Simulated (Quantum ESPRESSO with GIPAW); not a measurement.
# LiSiNO: ²⁹Si shift tensor and powder pattern

LiSiNO (space group Pca2₁, No. 29). The magnetic shielding tensors come from a GIPAW calculation (PBEsol, Quantum ESPRESSO), with the atoms as given. Shifts (zero: tetramethylsilane) follow from the shieldings by a line fitted to 5 measured values of other solids, which scatter about it by 4.5 ppm. The plot shows what the Si site would give in a powder that doesn't spin, from the shielding tensor alone; couplings to other nuclei are left out, and 1.5 ppm of broadening is added. The tensor is scaled by the slope of the line, as the shift is.

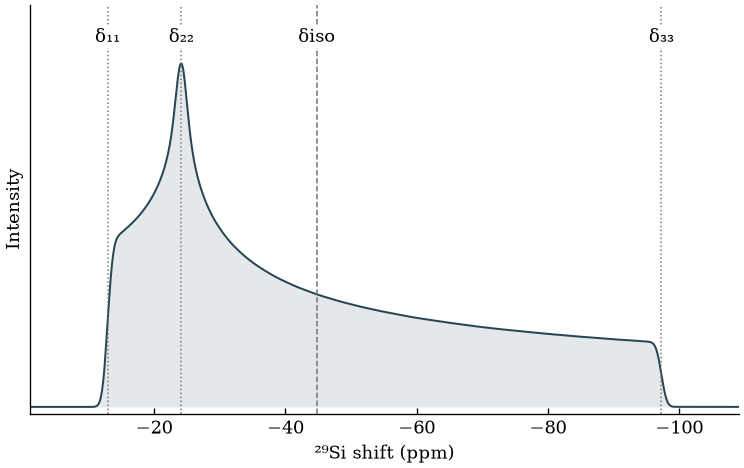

Each Si atom has one O and three N at 1.60 to 1.76 Å. The pattern's two ends give δ₁₁ = −12.9 ppm and δ₃₃ = −97.3 ppm, its peak δ₂₂ = −24.1 ppm. The span is 84.4 ppm. Fast spinning at the magic angle would gather all this into one line at the mean, −44.8 ppm.

The run (Quantum ESPRESSO's gipaw.x, NMR shieldings, PBEsol, LiSiNO, 16 atoms, k-mesh 3×2×3, cutoff 55 Ry) took 2.2 min on 8 MPI ranks of Arm Neoverse V2, shared host. The earlier runs whose files it reads are not counted.

[This study's Quantum ESPRESSO runs used a patched development version (8.0dev).]
